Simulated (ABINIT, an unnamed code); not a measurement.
# How the form of the self-energy moves the gap of CsI (Pm-3m)

Wanted: the gap of CsI (Pm-3m) under several approximations, with cost.

Calculated with ABINIT 10.8.3; PBE and many-body steps on it, plane waves.

### 1. The starting structure

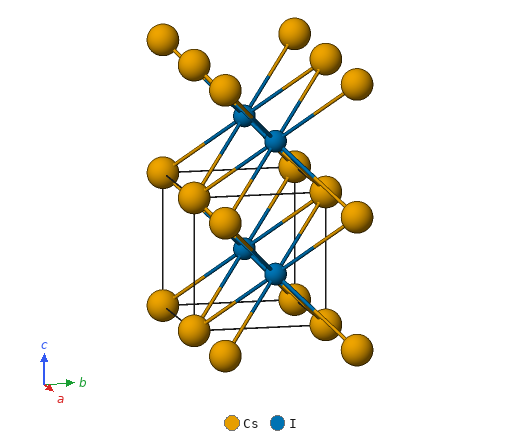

The starting structure, seen slightly off an axis (caesium orange, iodine blue). 2×1×2 cells are drawn. Some periodic images of atoms are drawn too.

The cell and positions come from the Crystallography Open Database and are kept as given unless a step says otherwise. Spin-orbit coupling is left out unless a step names it.

### 2. Empty states on the mesh, 4×4×4 mesh, 578 bands

This step: ABINIT 10.8.3; DFT, PBE, plane waves, norm-conserving pseudopotentials.

The sums over transitions need many empty states on a uniform mesh; this step solves for them.

run.abi

```
acell 3*1.0 Angstrom
rprim 
  4.566700000000 0.000000000000 0.000000000000
  0.000000000000 4.566700000000 0.000000000000
  0.000000000000 0.000000000000 4.566700000000
ntypat 2
znucl 55 53
natom 2
typat 1 2
xred 
  0.000000000000 0.000000000000 0.000000000000
  0.500000000000 0.500000000000 0.500000000000
pp_dirpath "pseudos"
pseudos "Cs.upf, I.upf"
ecut 31
ngkpt 4 4 4
nshiftk 1
shiftk 0 0 0
kptopt 1
chksymbreak 0
iscf -2
irdden 1
istwfk *1
nband 578
nbdbuf 52
tolwfr 1e-09
nstep 60
prtvol 0
indata_prefix "in"
outdata_prefix "out"
tmpdata_prefix "tmp"
```

Command:

```
$ OMP_NUM_THREADS=1 mpirun -n 4 abinit run.abi > log
```

Numbers of over 12 decimals in the logs are rounded to 6 here.

The program printed:

```text
.Version 10.8.3 of ABINIT. v10.8.2 released Aug 2026.

 Symmetries : space group Pm -3 m (#221); Bravais cP (primitive cubic)
[... echo of the input left out ...]
== DATASET  1 ==================================================================
-   mpi_nproc: 4, omp_nthreads: 1 (-1 if OMP is not activated)

--- !DatasetInfo
iteration_state: {dtset: 1, }
dimensions: {natom: 2, nkpt: 10, mband: 578, nsppol: 1, nspinor: 1, nspden: 1, mpw: 5400, }
cutoff_energies: {ecut:  31.0, pawecutdg:  -1.0, }
[...]
6.66488    6.66488    6.68612    6.68612    6.68616    6.72600    6.74883    6.74923
   6.75013    6.75650    6.75697    6.75849    6.75982    6.76420    6.77523    6.77687
   6.77807    6.78711
 prteigrs : prtvol=0 or 1, do not print more k-points.

== END DATASET(S) ==============================================================
================================================================================

 -outvars: echo values of variables after computation  --------
            nband         578
             nkpt          10
          spgroup         221
 [... the other variables as echoed above ...]

 Calculation completed.
```

It took 14 min on 4 MPI ranks of Arm Neoverse V1, shared host; peak memory 0.8 GiB; 58 min of CPU time.

This step gave:

| Property | Result |
| --- | --- |
| gap | 3.883 eV |
| k of the valence top | 0.5, 0.5, 0 |
| k of the conduction bottom | 0, 0, 0 |
| least direct gap | 3.969 eV |
| k points computed | 10 |
| lowest point of the top converged band, above the valence top | 170.3732 eV |

On this mesh the gap is 3.883 eV.

The density comes from a self-consistent run that is not shown.

### 3. Screening, 4×4×4 mesh, 219 bands, screening to 212.2 eV

The RPA dielectric matrix is built and inverted for each q.

This step: RPA screening on PBE, plane waves, norm-conserving pseudopotentials.

Changes to run.abi since step 2:

```diff
@@ -20,10 +20,11 @@
 chksymbreak 0
-iscf -2
-irdden 1
 istwfk *1
-nband 578
-nbdbuf 52
-tolwfr 1e-09
-nstep 60
-prtvol 0
+occopt 1
+irdwfk 1
+optdriver 3
+nband 219
+ecuteps 7.8
+inclvkb 2
+awtr 1
+symchi 1
 indata_prefix "in"
```

The program printed:

```text
.Version 10.8.3 of ABINIT. v10.8.2 released Aug 2026.

 Symmetries : space group Pm -3 m (#221); Bravais cP (primitive cubic)
[... echo of the input left out ...]
== DATASET  1 ==================================================================
-   mpi_nproc: 4, omp_nthreads: 1 (-1 if OMP is not activated)

--- !DatasetInfo
iteration_state: {dtset: 1, }
dimensions: {natom: 2, nkpt: 10, mband: 219, nsppol: 1, nspinor: 1, nspden: 1, mpw: 5400, }
cutoff_energies: {ecut:  31.0, pawecutdg:  -1.0, }
electrons: {nelect:   1.60000000E+01, charge:   0.00000000E+00, occopt:   1.00000000E+00, tsmear:   1.00000000E-02, }

 SCREENING: Calculation of the susceptibility and dielectric matrices

 Based on a program developped by R.W. Godby, V. Olevano, G. Onida, and L. Reining.
 Incorporated in ABINIT by V. Olevano, G.-M. Rignanese, and M. Torrent.
.Using double precision arithmetic ; gwpc =  8

[... cell and pseudopotentials left out ...]
--------------------------------------------------------------------------------

 ==== K-mesh for the wavefunctions ====
 Number of points in the irreducible wedge :    10
[... list of points left out ...]
 Together with 48 symmetry operations and time-reversal symmetry
 yields    64 points in the full Brillouin Zone.

 ==== Q-mesh for the screening function ====
 Number of points in the irreducible wedge :    10
[... list of points left out ...]
 Together with 48 symmetry operations and time-reversal symmetry
 yields    64 points in the full Brillouin Zone.

 setmesh: FFT mesh size selected  =    36x   36x   36
          total number of points  =        46656

 vcoul_init : cutoff-mode = AUXILIARY_FUNCTION
 q-points for optical limit:   1
     1)      0.000010    0.000020    0.000030

- screening: taking advantage of time-reversal symmetry
- Maximum band index for partially occupied states nbvw = 8
- Remaining bands to be divided among processors   nbcw = 211
- Number of bands treated by each node ~52

 Number of electrons calculated from density =   16.0000; Expected =   16.0000
 average of density, n =  0.024895
 r_s =    2.1245
 omega_plasma =   15.2200 [eV]

 calculating chi0 at frequencies [eV] :
  1    0.000000E+00    0.000000E+00
  2    0.000000E+00    1.521996E+01

--------------------------------------------------------------------------------
  q-point number  1        q = ( 0.000000, 0.000000, 0.000000) [r.l.u.]
--------------------------------------------------------------------------------
[... chi0 elements left out ...]
 For q-point:  0.000010 0.000020 0.000030
  dielectric constant =   3.1232
  dielectric constant without local fields =   3.8027

  Average fulfillment of the sum rule on Im[epsilon] for q-point    1 :     98.23  [%]
[... wings left out ...]
  q-point number  2        q = ( 0.250000, 0.000000, 0.000000) [r.l.u.]
--------------------------------------------------------------------------------
[... chi0 elements left out ...]
  Average fulfillment of the sum rule on Im[epsilon] for q-point    2 :    106.32  [%]

 [... 8 further q-points ...]
```

It took 4 min on 4 MPI ranks; peak memory 2.5 GiB.

This step gave:

```
ε∞ with local fields, on this mesh, along the program's q direction : 3.123
the same without local fields                                       : 3.803
plasma frequency                                                    : 15.22 eV
plane waves in the screening matrix                                 : 691
```

Local fields lower ε∞ by 18 %.

### 4. G0W0, Godby-Needs plasmon pole

The self-energy is evaluated for the states that the input lists, and the levels follow from it, in one-shot runs by the linearised quasiparticle equation.

This step: G0W0 on PBE, plane waves, norm-conserving pseudopotentials.

Changes to run.abi since step 3:

```diff
@@ -23,8 +23,17 @@
 irdwfk 1
-optdriver 3
+optdriver 4
 nband 219
+gwcalctyp 0
+ecutsigx 31
+symsigma 1
+nkptgw 2
+kptgw 
+  0.5000000000 0.5000000000 0.0000000000
+  0.0000000000 0.0000000000 0.0000000000
+bdgw 
+  6 10
+  6 11
 ecuteps 7.8
-inclvkb 2
-awtr 1
-symchi 1
+irdscr 1
+ppmodel 1
 indata_prefix "in"
```

The program printed:

```text
.Version 10.8.3 of ABINIT. v10.8.2 released Aug 2026.

 Symmetries : space group Pm -3 m (#221); Bravais cP (primitive cubic)
[... echo of the input left out ...]
== DATASET  1 ==================================================================
-   mpi_nproc: 4, omp_nthreads: 1 (-1 if OMP is not activated)

--- !DatasetInfo
iteration_state: {dtset: 1, }
dimensions: {natom: 2, nkpt: 10, mband: 219, nsppol: 1, nspinor: 1, nspden: 1, mpw: 5400, }
cutoff_energies: {ecut:  31.0, pawecutdg:  -1.0, }
electrons: {nelect:   1.60000000E+01, charge:   0.00000000E+00, occopt:   1.00000000E+00, tsmear:   1.00000000E-02, }

 SIGMA: Calculation of the GW corrections

 Based on a program developped by R.W. Godby, V. Olevano, G. Onida, and L. Reining.
 Incorporated in ABINIT by V. Olevano, G.-M. Rignanese, and M. Torrent.
.Using double precision arithmetic ; gwpc =  8

[... cell and pseudopotentials left out ...]
--------------------------------------------------------------------------------

 ==== K-mesh for the wavefunctions ====
 Number of points in the irreducible wedge :    10
[... list of points left out ...]
 Together with 48 symmetry operations and time-reversal symmetry
 yields    64 points in the full Brillouin Zone.

 ==== Q-mesh for screening function ====
 Number of points in the irreducible wedge :    10
[... list of points left out ...]
 Together with 48 symmetry operations and time-reversal symmetry
 yields    64 points in the full Brillouin Zone.

 vcoul_init : cutoff-mode = AUXILIARY_FUNCTION
 q-points for optical limit:   1
     1)      0.000010    0.000020    0.000030
 setmesh: FFT mesh size selected  =    45x   45x   45
          total number of points  =        91125

 Number of electrons calculated from density =   16.0000; Expected =   16.0000
 average of density, n =  0.024895
 r_s =    2.1245
 omega_plasma =   15.2200 [eV]

 === KS Band Gaps ===
  >>>> For spin  1
   Minimum direct gap =   3.9685 [eV], located at k-point      :   0.0000  0.0000  0.0000
   Fundamental gap    =   3.8826 [eV], Top of valence bands at :   0.5000  0.5000  0.0000
                                       Bottom of conduction at :   0.0000  0.0000  0.0000
 SIGMA fundamental parameters:
 PLASMON POLE MODEL  1
 number of plane-waves for SigmaX                 5257
 number of plane-waves for SigmaC and W            691
 number of plane-waves for wavefunctions          5257
 number of bands                                   219
 number of independent spin polarizations            1
 number of spinorial components                      1
 number of k-points in IBZ                          10
 number of q-points in IBZ                          10
 number of symmetry operations                      48
 number of k-points in BZ                           64
 number of q-points in BZ                           64
 number of frequencies for dSigma/dE                 9
 frequency step for dSigma/dE [eV]                0.25
 number of omega for Sigma on real axis              0
 max omega for Sigma on real axis  [eV]           0.00
 zcut for avoiding poles [eV]                     0.10

 EPSILON^-1 parameters (SCR file):
 dimension of the eps^-1 matrix on file            691
 dimension of the eps^-1 matrix used               691
 number of plane-waves for wavefunctions          5257
 number of bands                                   219
 number of q-points in IBZ                          10
 number of frequencies                               2
 number of real frequencies                          1
 number of imag frequencies                          1

 matrix elements of self-energy operator (all in [eV])

 Perturbative Calculation

--- !SelfEnergy_ee
iteration_state: {dtset: 1, }
kpoint     : [   0.500,    0.500,    0.000, ]
spin       : 1
KS_gap     :    4.255
QP_gap     :    6.080
Delta_QP_KS:    1.825
data: !SigmaeeData |
     Band     E0 <VxcDFT>   SigX SigC(E0)      Z dSigC/dE  Sig(E)    E-E0       E
        6   0.521 -10.693 -14.016   1.471   0.796  -0.256 -12.167  -1.475  -0.954
        7   0.521 -10.693 -14.016   1.471   0.796  -0.256 -12.167  -1.475  -0.954
        8   1.377 -11.175 -14.175   1.299   0.800  -0.249 -12.536  -1.361   0.016
        9   5.632  -6.875  -3.183  -3.141   0.841  -0.189  -6.411   0.464   6.095
       10   6.310  -7.494  -3.617  -3.178   0.838  -0.193  -6.909   0.586   6.896

--- !SelfEnergy_ee
iteration_state: {dtset: 1, }
kpoint     : [   0.000,    0.000,    0.000, ]
spin       : 1
KS_gap     :    3.968
QP_gap     :    5.769
Delta_QP_KS:    1.801
data: !SigmaeeData |
     Band     E0 <VxcDFT>   SigX SigC(E0)      Z dSigC/dE  Sig(E)    E-E0       E
        6   1.291 -11.162 -14.184   1.307   0.801  -0.249 -12.535  -1.373  -0.083
        7   1.291 -11.162 -14.184   1.307   0.801  -0.249 -12.535  -1.373  -0.083
        8   1.291 -11.162 -14.184   1.307   0.801  -0.249 -12.535  -1.373  -0.083
        9   5.259  -6.867  -3.168  -3.193   0.844  -0.185  -6.440   0.427   5.687
       10   5.570  -6.929  -3.251  -3.095   0.840  -0.191  -6.439   0.490   6.060
       11   5.570  -6.929  -3.251  -3.095   0.840  -0.191  -6.439   0.490   6.060

== END DATASET(S) ==============================================================
================================================================================

 -outvars: echo values of variables after computation  --------
           etotal      0.0000000000E+00
            nband         219
             nkpt          10
          spgroup         221
 [... the other variables as echoed above ...]

 Calculation completed.
```

Elapsed: 3 min, on 4 MPI ranks; peak memory 3.4 GiB.

Numbers from this step:

| Property | Result |
| --- | --- |
| G0W0 gap on the points computed | 5.671 eV |
| starting gap on the mesh | 3.883 eV |
| k of the valence top | 0.5, 0.5, 0 |
| k of the conduction bottom | 0, 0, 0 |
| Z at the valence top | 0.8 |
| Z at the conduction bottom | 0.844 |
| least direct G0W0 gap on the computed points | 5.770 eV |

The gap on the mesh goes from 3.88 eV to 5.67 eV, a correction of +1.79 eV.

### 5. G0W0, von der Linden-Horsch plasmon pole

Changes to run.abi since step 4:

```diff
@@ -37,3 +37,3 @@
 irdscr 1
-ppmodel 1
+ppmodel 3
 indata_prefix "in"
```

The program printed:

```text
.Version 10.8.3 of ABINIT. v10.8.2 released Aug 2026.

 Symmetries : space group Pm -3 m (#221); Bravais cP (primitive cubic)
[... echo of the input left out ...]
== DATASET  1 ==================================================================
-   mpi_nproc: 4, omp_nthreads: 1 (-1 if OMP is not activated)

--- !DatasetInfo
iteration_state: {dtset: 1, }
dimensions: {natom: 2, nkpt: 10, mband: 219, nsppol: 1, nspinor: 1, nspden: 1, mpw: 5400, }
cutoff_energies: {ecut:  31.0, pawecutdg:  -1.0, }
electrons: {nelect:   1.60000000E+01, charge:   0.00000000E+00, occopt:   1.00000000E+00, tsmear:   1.00000000E-02, }

 SIGMA: Calculation of the GW corrections

 Based on a program developped by R.W. Godby, V. Olevano, G. Onida, and L. Reining.
 Incorporated in ABINIT by V. Olevano, G.-M. Rignanese, and M. Torrent.
.Using double precision arithmetic ; gwpc =  8

[... cell and pseudopotentials left out ...]
--------------------------------------------------------------------------------

 ==== K-mesh for the wavefunctions ====
 Number of points in the irreducible wedge :    10
[... list of points left out ...]
 Together with 48 symmetry operations and time-reversal symmetry
 yields    64 points in the full Brillouin Zone.

 ==== Q-mesh for screening function ====
 Number of points in the irreducible wedge :    10
[... list of points left out ...]
 Together with 48 symmetry operations and time-reversal symmetry
 yields    64 points in the full Brillouin Zone.

 vcoul_init : cutoff-mode = AUXILIARY_FUNCTION
 q-points for optical limit:   1
     1)      0.000010    0.000020    0.000030
 setmesh: FFT mesh size selected  =    45x   45x   45
          total number of points  =        91125

 Number of electrons calculated from density =   16.0000; Expected =   16.0000
[...]
number of omega for Sigma on real axis              0
 max omega for Sigma on real axis  [eV]           0.00
 zcut for avoiding poles [eV]                     0.10

 EPSILON^-1 parameters (SCR file):
 dimension of the eps^-1 matrix on file            691
 dimension of the eps^-1 matrix used               691
 number of plane-waves for wavefunctions          5257
 number of bands                                   219
 number of q-points in IBZ                          10
 number of frequencies                               2
 number of real frequencies                          1
 number of imag frequencies                          1

 matrix elements of self-energy operator (all in [eV])

 Perturbative Calculation

--- !SelfEnergy_ee
iteration_state: {dtset: 1, }
kpoint     : [   0.500,    0.500,    0.000, ]
spin       : 1
KS_gap     :    4.255
QP_gap     :    6.172
Delta_QP_KS:    1.916
data: !SigmaeeData |
     Band     E0 <VxcDFT>   SigX SigC(E0)      Z dSigC/dE  Sig(E)    E-E0       E
        6   0.521 -10.693 -14.016   1.119   0.842  -0.187 -12.549  -1.856  -1.336
        7   0.521 -10.693 -14.016   1.119   0.842  -0.187 -12.549  -1.856  -1.336
        8   1.377 -11.175 -14.175   0.982   0.841  -0.189 -12.873  -1.698  -0.321
[...]
--- !SelfEnergy_ee
iteration_state: {dtset: 1, }
kpoint     : [   0.000,    0.000,    0.000, ]
spin       : 1
KS_gap     :    3.968
QP_gap     :    5.869
Delta_QP_KS:    1.901
data: !SigmaeeData |
     Band     E0 <VxcDFT>   SigX SigC(E0)      Z dSigC/dE  Sig(E)    E-E0       E
[...]
10   5.570  -6.929  -3.251  -3.408   0.873  -0.145  -6.693   0.236   5.807
       11   5.570  -6.929  -3.251  -3.408   0.873  -0.145  -6.693   0.236   5.807

== END DATASET(S) ==============================================================
================================================================================

 -outvars: echo values of variables after computation  --------
           etotal      0.0000000000E+00
            nband         219
             nkpt          10
          spgroup         221
 [... the other variables as echoed above ...]

 Calculation completed.
```

It took 83 s on 4 MPI ranks; peak memory 2.9 GiB.

Numbers from this step:

- G0W0 gap on the points computed: 5.769 eV
- starting gap on the mesh: 3.883 eV
- k of the valence top: 0.5, 0.5, 0
- k of the conduction bottom: 0, 0, 0
- Z at the valence top: 0.841
- Z at the conduction bottom: 0.875
- least direct G0W0 gap on the computed points: 5.87 eV

Against G0W0 in ABINIT (4×4×4 mesh, 219 bands, screening to 212.2 eV, Godby-Needs plasmon pole), the gap moves by +0.098 eV.

### 6. G0W0, Hybertsen-Louie plasmon pole

Changes to run.abi since step 5:

```diff
@@ -37,3 +37,3 @@
 irdscr 1
-ppmodel 3
+ppmodel 2
 indata_prefix "in"
```

The program printed:

```text
.Version 10.8.3 of ABINIT. v10.8.2 released Aug 2026.

 Symmetries : space group Pm -3 m (#221); Bravais cP (primitive cubic)
[... echo of the input left out ...]
== DATASET  1 ==================================================================
-   mpi_nproc: 4, omp_nthreads: 1 (-1 if OMP is not activated)

--- !DatasetInfo
iteration_state: {dtset: 1, }
dimensions: {natom: 2, nkpt: 10, mband: 219, nsppol: 1, nspinor: 1, nspden: 1, mpw: 5400, }
cutoff_energies: {ecut:  31.0, pawecutdg:  -1.0, }
[...]
Band     E0 <VxcDFT>   SigX SigC(E0)      Z dSigC/dE  Sig(E)    E-E0       E
[...]
10   5.570  -6.929  -3.251  -3.295   0.856  -0.168  -6.601   0.328   5.898
       11   5.570  -6.929  -3.251  -3.295   0.856  -0.168  -6.601   0.328   5.898

== END DATASET(S) ==============================================================
================================================================================

 -outvars: echo values of variables after computation  --------
           etotal      0.0000000000E+00
            nband         219
             nkpt          10
          spgroup         221
 [... the other variables as echoed above ...]

 Calculation completed.
```

Run time: 2.9 min. Hardware: 4 MPI ranks; peak memory 3.2 GiB; 12 min of CPU time.

Numbers from this step:

| Quantity | Value |
| --- | --- |
| G0W0 gap on the points computed | 5.796 eV |
| starting gap on the mesh | 3.883 eV |
| k of the valence top | 0.5, 0.5, 0 |
| k of the conduction bottom | 0, 0, 0 |
| least direct G0W0 gap on the computed points | 5.893 eV |

Against G0W0 in ABINIT (4×4×4 mesh, 219 bands, screening to 212.2 eV, Godby-Needs plasmon pole), the gap moves by +0.125 eV.

(Continued in part 2 of 2.)

[Paths, hosts, dates, memory and timing lines, banners, echoed tables and standing remarks are left out of the program output.]

[Logs are printed without paths, hosts, clocks, repeated set-up lines and the standing remarks that a program may print on its own settings, such as how far it seeks lower states.]

[Runs of the session that timed out or met a known fault of the program may be left out.]

[Hosts, paths, dates, database ids (printed as entryN), source tags and the programs' standing remarks are cut or masked in the printed files.]

[G0W0 gaps are taken among the corrected bands and points alone; a level outside them can change the order at an edge.]

[Where the unnamed code stands beside ABINIT at settings called matched, ABINIT's density can come from a denser mesh and the files from another edition; pairs whose starting gaps differed by over 0.03 eV were left out, so agreement reads better than it is.]
